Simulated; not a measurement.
# AlAs (F-43m): thermal expansion from first principles, part 3 of 4

Aim: the lattice, expansion, heat capacity and bulk modulus of AlAs as it warms.

Measurements to reproduce:
- heat capacity C_P per formula unit 45.8 J/mol/K and bulk modulus 77 GPa near room temperature (given in “High-Throughput Prediction of Finite-Temperature Properties using the Quasi-Harmonic Approximation”, 2016, arXiv:1603.06924)

DFT LDA, scalar-relativistic, plane waves, PAW.

So far, isothermal bulk modulus at 298 K (GPa): step 5 (phonons on strained cells, cutoff 487.2 eV, k-mesh 8×8×8) 72.5. Also principal linear expansion coefficients at 298 K (× 1e-6/K): step 5 2.85. The relaxed cell has a = 5.629 Å (conventional setting).

### 6. Phonons on strained cells, k-mesh 4×4×4, q-mesh 4×4×4

The study relaxes the crystal at several strains, solves the phonons on some of them and minimises the free energy at each temperature (static energy, vibrations, the electrons in a metal, and PV under a set pressure); the q-mesh sets how far the force constants reach.

File input.yaml:

```yaml
crystal:
  lattice:
    - [0.0, 2.8145445165, 2.8145445165]
    - [2.8145445165, 0.0, 2.8145445165]
    - [2.8145445165, 2.8145445165, 0.0]
  atoms:
    - { symbol: Al, position: [0.0, 0.0, 0.0] }
    - { symbol: As, position: [0.25, 0.25, 0.25] }
kpoints:
  mp_grid: { grid: [4, 4, 4] }
hamiltonian:
  xc: lda
scf:
  occupations: { method: fixed }
  lower_state_search: "off"
output:
  eigenvalues: true
phonons:
  method: dfpt
  qmesh: [4, 4, 4]
  temperatures: { t_max: 800.0, t_step: 50 }
  thermal_expansion: {}
```

Run with:

```console
> dft run input.yaml --threads 4 --pin off --max-ram 16384MiB --backend cpu --events-out ev --progress --plain --runs-dir out
```

Numbers of over 12 decimals in the logs are rounded to 6 here.

Log:

```text
[...]
Crystal: 2 atoms, lattice volume = 44.592 Å³
Basis set: ecut = 487.2 eV, 1067 PW (Γ), exchange–correlation on 60×60×60 points (8 copies of the dense FFT grid, shifted against one another)
Bands: 13, of which v1, the nominal top of the filled ones, is band 9 counted from 1 (8 counted from 0)
Symmetry: 24 space group operations
[...]
k-points: 8 of 64 (time reversal used)
[...]
SCF iter   1: F=—  HF=-5287.369277 eV  |F-HF|=—  |Δ(HF+E_count)|=         —  Δρ=3.70e-3  dr2=3.47e-3  ethr=1.77e-3  ⟨swp⟩=4.8  Hψ=541  notcnv=0  defer=12
[...]
SCF iter   8: F=-5287.367559 eV  HF=-5287.367559 eV  |F-HF|=1.18e-11  |Δ(HF+E_count)|=  6.18e-11  Δρ=1.33e-7  dr2=4.46e-12  ethr=1.00e-12  ⟨swp⟩=5.8  Hψ=470  notcnv=0
SCF 1 converged in 8 iterations: F = -5287.367559 eV  dr2 = 4.46e-12
[...]
relax step   1: F+E_penalty+E_count = -5287.36755899 eV  Δ(F+E_penalty+E_count) = +0.000e0 eV  max|allowed force component| = 1.087e-16 eV/Å  Δτ_max = 0.0000 Å  (8 SCF iters, accepted)
SCF converged after 8 iterations
Free energy (F): -5287.367559 eV
[...]
Internal energy: -5287.367559 eV  (E = F + TS)
E sigma→0 (E₀):  -5287.367559 eV
Fermi energy:    6.347997 eV
[...]
--- Stress (GPa, compression-positive) ---
        0.292544       0.000000      -0.000000
       -0.000000       0.292544       0.000000
       -0.000000       0.000000       0.292544
  P = ⅓ Tr σ = 0.2925 GPa (2.925 kbar)
--- Band table (eV; the first three rows and the last of 8) ---
  k-point 0: bands = [... 5 lower, -5.6590, 6.3480, 6.3480, 6.3480, 8.3137, 10.6114, 10.6114, 10.6114]
  k-point 1: bands = [... 5 lower, -5.0703, 2.8912, 5.8615, 5.8615, 8.8886, 11.2334, 11.2334, 12.7564]
  k-point 2: bands = [... 5 lower, -4.2068, 0.6686, 5.5121, 5.5121, 8.4033, 10.9810, 10.9810, 13.9429]
  k-point 7: bands = [... 5 lower, -3.6128, 1.1921, 3.0791, 3.4443, 10.5848, 11.9892, 12.0007, 12.3260]
── thermal expansion: 3 new cells, 3 in all ──
thermal expansion: relaxation of cell 2
thermal expansion: relaxation of cell 3
── thermal expansion: 2 new cells, 5 in all ──
thermal expansion: relaxation of cell 4
thermal expansion: phonons of cell 4
thermal expansion: relaxation of cell 5
thermal expansion: phonons of cell 5
── thermal expansion: 5 new cells, 10 in all ──
thermal expansion: relaxation of cell 6
thermal expansion: relaxation of cell 7
thermal expansion: relaxation of cell 8
thermal expansion: relaxation of cell 9
thermal expansion: relaxation of cell 10
thermal expansion: phonons of cell 6
thermal expansion: phonons of cell 7
--- Relaxed structure (1 steps of the walk, 1 accepted, 0 SCFs on fresh bases) ---
  F+E_penalty+E_count = -5287.36755899 eV   max|allowed force component| = 1.087e-16 eV/Å
  atoms:
    - { symbol: Al, position: [0.0, 0.0, 0.0] }
    - { symbol: As, position: [0.25, 0.25, 0.25] }
--- Thermal expansion: 10 cells in 3 rounds, 0 GPa ---
  no lower state was looked for at cell 4: scf.lower_state_search: off
  without vibrations: a 3.98545, b 3.98545, c 3.98545 Å, V 44.7627 Å³, B 75.76 GPa
  at 0 K: a 3.99118, b 3.99118, c 3.99118 Å, V 44.9563 Å³, B 74.70 GPa
  zero-point expansion: a +0.144, b +0.144, c +0.144, V +0.433 %
[...]
0.00    3.99118    3.99118    3.99118    44.9563 |    0.00    0.00    0.00    0.00 |    5.31 |     0.000     0.000 |    74.70    74.70
   100.00    3.99107    3.99107    3.99107    44.9523 |    0.38    0.38    0.38    1.15 |    8.43 |    23.366    23.366 |    74.47    74.47
   200.00    3.99182    3.99182    3.99182    44.9778 |    3.09    3.09    3.09    9.27 |   11.25 |    38.474    38.440 |    73.77    73.84
   298.15    3.99329    3.99329    3.99329    45.0275 |    4.26    4.26    4.26   12.77 |       - |    44.104    44.007 |    72.96    73.12
   350.00    3.99421    3.99421    3.99421    45.0586 |    4.60    4.60    4.60   13.80 |   13.32 |    45.618    45.487 |    72.51    72.72
   450.00    3.99614    3.99614    3.99614    45.1240 |    5.02    5.02    5.02   15.07 |   14.10 |    47.339    47.140 |    71.64    71.94
   550.00    3.99821    3.99821    3.99821    45.1940 |    5.30    5.30    5.30   15.90 |   14.68 |    48.289    48.021 |    70.77    71.16
   650.00    4.00037    4.00037    4.00037    45.2674 |    5.51    5.51    5.51   16.52 |   15.14 |    48.880    48.542 |    69.89    70.38
   750.00    4.00261    4.00261    4.00261    45.3434 |    5.68    5.68    5.68   17.04 |   15.52 |    49.283    48.873 |    69.02    69.60
   800.00    4.00375    4.00375    4.00375    45.3823 |    5.76    5.76    5.76   17.27 |   15.70 |    49.443    48.995 |    68.58    69.21
[...]
vibrations' free energy: its fit passes through its cells
  the electrons' free energy at temperature is not in it: every band gap is over 0.83 eV
  free energies summed between the sampled wave vectors
[...]
band gaps on the cells' k-points are 1.241 to 1.343 eV
```

It took 95 s on 4 threads of Arm Neoverse V1, shared host; peak memory 0.55 GiB.

A gap read on the k-mesh alone can miss the band edges.

This step gave:

```yaml
pressure: 0.2925 GPa
gap_on_the_k_mesh: 1.286 eV
volume_expansion_coefficient_at_298_k: 12.77 1e-6/K
c_p_at_298_k: 22.05 J/mol-atom/K
entropy_at_298_k: 27.37 J/mol-atom/K
isothermal_bulk_modulus_at_298_k: 72.96 GPa
grueneisen_parameter_at_298_k: 0.5742
volume_at_298_k: 22.51 Å³/atom
principal_linear_expansion_coefficients_at_298_k: 4.258, 4.258, 4.258 1e-6/K
```

Strained cells of the study; zero-point energy where phonons were solved; the pressures are stresses at a fixed cutoff and can carry an offset from the finite basis. Expansion cells, by row:

```
cell  |a| (Å)  |b| (Å)  |c| (Å)  V (Å³/atom)  E - E_lowest (meV/atom)  pressure, compression positive (GPa)  gap (eV)  zero-point energy (meV/atom)
   1     3.98     3.98     3.98         22.3                    0.079                                 0.285     1.286                             -
   2    4.012    4.012    4.012        22.84                      2.1                                -1.464     1.325                             -
   3    3.949    3.949    3.949        21.77                    4.155                                 2.221     1.244                             -
   4    3.986    3.986    3.986        22.39                        0                                -0.022     1.292                         43.93
   5    4.006    4.006    4.006        22.72                    1.204                                -1.119     1.317                         43.25
   6    3.995    3.995    3.995        22.54                    0.272                                -0.543     1.304                         43.61
   7    4.014    4.014    4.014        22.86                    2.329                                -1.538     1.327                         42.98
   8    3.946    3.946    3.946        21.73                    4.783                                 2.391     1.241                             -
   9    3.966    3.966    3.966        22.05                    1.166                                 1.147     1.267                             -
  10    4.028    4.028    4.028         23.1                    5.168                                -2.246     1.343                             -
```

Quasi-harmonic; a, b, c are the run's own cell vectors. Expansion, by row:

| T (K) | a (Å) | b (Å) | c (Å) | alpha (deg) | beta (deg) | gamma (deg) | cell volume (Å³/cell) | alpha_a (1e-6/K) | alpha_b (1e-6/K) | alpha_c (1e-6/K) | alpha_V (1e-6/K) | C_P (J/mol-atom/K) | C_V (J/mol-atom/K) | S (J/mol-atom/K) | B_T (GPa) | B_S (GPa) | Grueneisen | extrapolation | fit error (1e-6/K) |
| --- | --- | --- | --- | --- | --- | --- | --- | --- | --- | --- | --- | --- | --- | --- | --- | --- | --- | --- | --- |
| 0 | 3.991 | 3.991 | 3.991 | 60 | 60 | 60 | 44.96 | 0 | 0 | 0 | 0 | 0 | 0 | 0 | 74.7 | 74.7 | - | 0 | 0 |
| 50 | 3.991 | 3.991 | 3.991 | 60 | 60 | 60 | 44.95 | -0.69 | -0.69 | -0.69 | -2.06 | 5.291 | 5.291 | 2.542 | 74.66 | 74.67 | -0.394 | 0 | 0 |
| 100 | 3.991 | 3.991 | 3.991 | 60 | 60 | 60 | 44.95 | 0.38 | 0.38 | 0.38 | 1.15 | 11.68 | 11.68 | 8.263 | 74.47 | 74.47 | 0.099 | 0 | 0 |
| 150 | 3.991 | 3.991 | 3.991 | 60 | 60 | 60 | 44.96 | 1.98 | 1.98 | 1.98 | 5.93 | 16.34 | 16.34 | 13.95 | 74.15 | 74.18 | 0.364 | 0 | 0 |
| 200 | 3.992 | 3.992 | 3.992 | 60 | 60 | 60 | 44.98 | 3.09 | 3.09 | 3.09 | 9.27 | 19.24 | 19.22 | 19.08 | 73.77 | 73.84 | 0.482 | 0 | 0.01 |
| 250 | 3.993 | 3.993 | 3.993 | 60 | 60 | 60 | 45 | 3.8 | 3.8 | 3.8 | 11.41 | 20.99 | 20.95 | 23.58 | 73.36 | 73.48 | 0.541 | 0 | 0.01 |
| 298.1 | 3.993 | 3.993 | 3.993 | 60 | 60 | 60 | 45.03 | 4.26 | 4.26 | 4.26 | 12.77 | 22.05 | 22 | 27.37 | 72.96 | 73.12 | 0.574 | 0 | 0.01 |
| 300 | 3.993 | 3.993 | 3.993 | 60 | 60 | 60 | 45.03 | 4.27 | 4.27 | 4.27 | 12.82 | 22.09 | 22.04 | 27.51 | 72.94 | 73.1 | 0.575 | 0 | 0.01 |
| 350 | 3.994 | 3.994 | 3.994 | 60 | 60 | 60 | 45.06 | 4.6 | 4.6 | 4.6 | 13.8 | 22.81 | 22.74 | 30.97 | 72.51 | 72.72 | 0.597 | 0 | 0.01 |
| 400 | 3.995 | 3.995 | 3.995 | 60 | 60 | 60 | 45.09 | 4.84 | 4.84 | 4.84 | 14.51 | 23.31 | 23.23 | 34.05 | 72.08 | 72.33 | 0.612 | 0 | 0.02 |
| 450 | 3.996 | 3.996 | 3.996 | 60 | 60 | 60 | 45.12 | 5.02 | 5.02 | 5.02 | 15.07 | 23.67 | 23.57 | 36.82 | 71.64 | 71.94 | 0.622 | 0 | 0.02 |
| 500 | 3.997 | 3.997 | 3.997 | 60 | 60 | 60 | 45.16 | 5.17 | 5.17 | 5.17 | 15.52 | 23.94 | 23.82 | 39.33 | 71.21 | 71.55 | 0.631 | 0 | 0.02 |
| 550 | 3.998 | 3.998 | 3.998 | 60 | 60 | 60 | 45.19 | 5.3 | 5.3 | 5.3 | 15.9 | 24.14 | 24.01 | 41.62 | 70.77 | 71.16 | 0.638 | 0 | 0.01 |
| 600 | 3.999 | 3.999 | 3.999 | 60 | 60 | 60 | 45.23 | 5.41 | 5.41 | 5.41 | 16.23 | 24.31 | 24.16 | 43.73 | 70.33 | 70.77 | 0.643 | 0 | 0.01 |
| 650 | 4 | 4 | 4 | 60 | 60 | 60 | 45.27 | 5.51 | 5.51 | 5.51 | 16.52 | 24.44 | 24.27 | 45.68 | 69.89 | 70.38 | 0.648 | 0 | 0.01 |
| 700 | 4.001 | 4.001 | 4.001 | 60 | 60 | 60 | 45.31 | 5.6 | 5.6 | 5.6 | 16.79 | 24.55 | 24.36 | 47.49 | 69.45 | 69.99 | 0.653 | 0 | 0.01 |
| 750 | 4.003 | 4.003 | 4.003 | 60 | 60 | 60 | 45.34 | 5.68 | 5.68 | 5.68 | 17.04 | 24.64 | 24.44 | 49.19 | 69.02 | 69.6 | 0.657 | 0 | 0.02 |
| 800 | 4.004 | 4.004 | 4.004 | 60 | 60 | 60 | 45.38 | 5.76 | 5.76 | 5.76 | 17.27 | 24.72 | 24.5 | 50.78 | 68.58 | 69.21 | 0.661 | 0 | 0.02 |

Table of expansion coefficient by temperature; values in 1e-6/K:

```csv
temperature (K),volume,principal 1
0,0,0
50,-2.06,-0.69
100,1.15,0.38
150,5.93,1.98
200,9.27,3.09
250,11.4,3.8
298,12.8,4.26
300,12.8,4.27
350,13.8,4.6
400,14.5,4.84
450,15.1,5.02
500,15.5,5.17
550,15.9,5.3
600,16.2,5.41
650,16.5,5.51
700,16.8,5.6
750,17.0,5.68
800,17.3,5.76
```

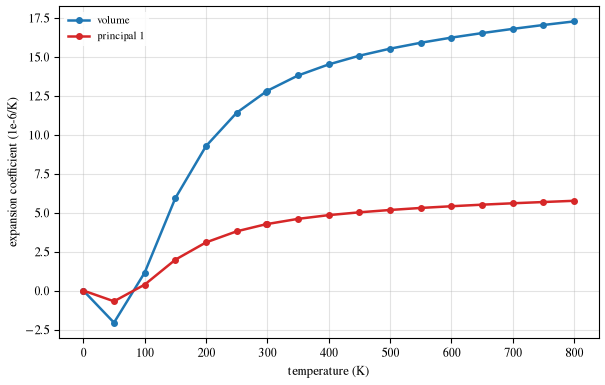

Expansion coefficient against temperature.

Changing the q-mesh (2×2×2 → 4×4×4) and the k-mesh (8×8×8 → 4×4×4) takes the volume expansion at 298 K from 8.56 to 12.8 × 10⁻⁶/K and B_T from 72.5 to 73.0 GPa.

### 7. Relaxing at another setting

The functional, the potentials or the cutoff change, so the crystal is relaxed again at the new setting.

input.yaml, the sections that differ from step 6:

```yaml
kpoints:
  mp_grid: { grid: [8, 8, 8] }
output:
  forces: true
  stress: true
  eigenvalues: true
basis:
  ecutwfc: 320.0
relax:
  adjacent_minimum: "off"
  f_tol: 0.001
  max_steps: 60
  cell: { stress_tol: 0.01 }
# crystal, hamiltonian, scf: as in step 6
# phonons: removed
```

Log:

```text
Warning: basis.ecutwfc = 320 eV is below the records' recommended 420 eV, and the density's cutoff is lower with it unless basis.ecutrho_ratio is high enough to keep the records' density cutoff: compare with a run at a higher cutoff
[...]
Crystal: 2 atoms, lattice volume = 44.592 Å³
Basis set: ecut = 320 eV, 561 PW (Γ)
[...]
k-point 28: bands = [... 5 lower, -3.6690, 1.1662, 3.0529, 3.4221, 10.5627, 11.9586, 11.9906, 12.3157]
--- Relaxed structure (2 steps of the walk, 2 accepted, 1 SCFs on fresh bases) ---
[...]
cell:  # Å, volume = 44.6132 Å³
    - [0, 2.814997, 2.814997]
    - [2.814997, 0, 2.814997]
    - [2.814997, 2.814997, 0]
  atoms:
    - { symbol: Al, position: [0, 0, 0] }
    - { symbol: As, position: [0.25, 0.25, 0.25] }
[key lines of the parts left out:]
SCF converged after 5 iterations
Free energy (F): -5287.443267 eV
Fermi energy:    6.306651 eV
P = ⅓ Tr σ = 0.0065 GPa (0.065 kbar)
```

It took 1.3 s on 4 threads; peak memory 0.3 GiB; 4.1 s of CPU time.

Little changed from the start: no atom moved by 0.005 Å and no cell edge by 0.1 %.

Numbers from this step:

- pressure: 0.006497 GPa
- gap on the k-mesh: 1.324 eV
- volume per atom: 22.31 Å³/atom

The residual pressure is 0.0065 GPa, small enough for phonons.

### 8. Phonons on strained cells, cutoff 320 eV, q-mesh 4×4×4

Thermal expansion follows from how the free energy of the vibrations (and of the electrons in a metal) changes with strain, so the program makes strained cells, their phonons and a fit in one run.

input.yaml, the sections that differ from step 7:

```yaml
crystal:
  lattice:
    - [0.0, 2.8149969119, 2.8149969119]
    - [2.8149969119, 0.0, 2.8149969119]
    - [2.8149969119, 2.8149969119, 0.0]
  atoms:
    - { symbol: Al, position: [0.0, 0.0, 0.0] }
    - { symbol: As, position: [0.25, 0.25, 0.25] }
output:
  eigenvalues: true
phonons:
  method: dfpt
  qmesh: [4, 4, 4]
  temperatures: { t_max: 800.0, t_step: 50 }
  thermal_expansion: {}
# kpoints, hamiltonian, scf, basis: as in step 7
# relax: removed
```

Log:

```text
[...]
Warning: basis.ecutrho_ratio = 4 (ecutrho = 1280 eV) is below the records' recommended 1680 eV
[...]
Crystal: 2 atoms, lattice volume = 44.613 Å³
Basis set: ecut = 320 eV, 561 PW (Γ), exchange–correlation on 48×48×48 points (8 copies of the dense FFT grid, shifted against one another)
[...]
800.00    4.00010    4.00010    4.00010    45.2583 |    5.86    5.86    5.86   17.59 |   15.94 |    49.456    49.000 |    67.59    68.22
[...]
vibrations' free energy: its fit passes through its cells
  the electrons' free energy at temperature is not in it: every band gap is over 0.83 eV
  free energies summed between the sampled wave vectors
[...]
band gaps on the cells' k-points are 1.272 to 1.382 eV
[key lines of the parts left out:]
SCF converged after 8 iterations
Free energy (F): -5287.443268 eV
Fermi energy:    6.306651 eV
P = ⅓ Tr σ = 0.0065 GPa (0.065 kbar)
```

Wall time 4.3 min (4 threads); peak memory 1 GiB; 16 min of CPU time.

Changing the k-mesh (4×4×4 → 8×8×8) and the cutoff (487.2 → 320 eV) takes the volume expansion at 298 K from 12.8 to 12.9 × 10⁻⁶/K and B_T from 73.0 to 72.0 GPa.

### 9. Phonons on strained cells, cutoff 487.2 eV, k-mesh 8×8×8 (run 2)

The study relaxes the crystal at several strains, solves the phonons on some of them and minimises the free energy at each temperature (static energy, vibrations, the electrons in a metal, and PV under a set pressure); the q-mesh sets how far the force constants reach.

input.yaml, the sections that differ from step 8:

```yaml
crystal:
  lattice:
    - [0.0, 2.8145445165, 2.8145445165]
    - [2.8145445165, 0.0, 2.8145445165]
    - [2.8145445165, 2.8145445165, 0.0]
  atoms:
    - { symbol: Al, position: [0.0, 0.0, 0.0] }
    - { symbol: As, position: [0.25, 0.25, 0.25] }
phonons:
  method: fd
  qmesh: [4, 4, 4]
  temperatures: { t_max: 800.0, t_step: 50 }
  thermal_expansion: {}
# kpoints, hamiltonian, scf, output: as in step 8
# basis: removed
```

Log:

```text
[...]
Crystal: 2 atoms, lattice volume = 44.592 Å³
Basis set: ecut = 487.2 eV, 1067 PW (Γ)
Bands: 13, of which v1, the nominal top of the filled ones, is band 9 counted from 1 (8 counted from 0)
Symmetry: 24 space group operations
[...]
k-points: 29 of 512 (time reversal used)
[...]
800.00    3.99806    3.99806    3.99806    45.1890 |    5.57    5.57    5.57   16.70 |   15.12 |    49.406    48.991 |    68.36    68.93
[...]
vibrations' free energy: its fit passes through its cells
  the electrons' free energy at temperature is not in it: every band gap is over 0.83 eV
  free energies summed between the sampled wave vectors
[...]
band gaps on the cells' k-points are 1.272 to 1.375 eV
[key lines of the parts left out:]
SCF converged after 8 iterations
Free energy (F): -5287.490877 eV
Fermi energy:    6.306049 eV
P = ⅓ Tr σ = -0.0007 GPa (-0.007 kbar)
```

Run time: 17 min. Hardware: 4 threads; peak memory 1 GiB; 68 min of CPU time.

(Continued in part 4 of 4.)

[Logs are printed without paths, hosts, clocks, repeated set-up lines and the standing remarks that a program may print on its own settings, such as how far it seeks lower states.]

[Hosts, paths, dates, database ids (printed as entryN), source tags and the programs' standing remarks are cut or masked in the printed files.]

[A step with changed settings may run another functional than the one named; its input shows which.]
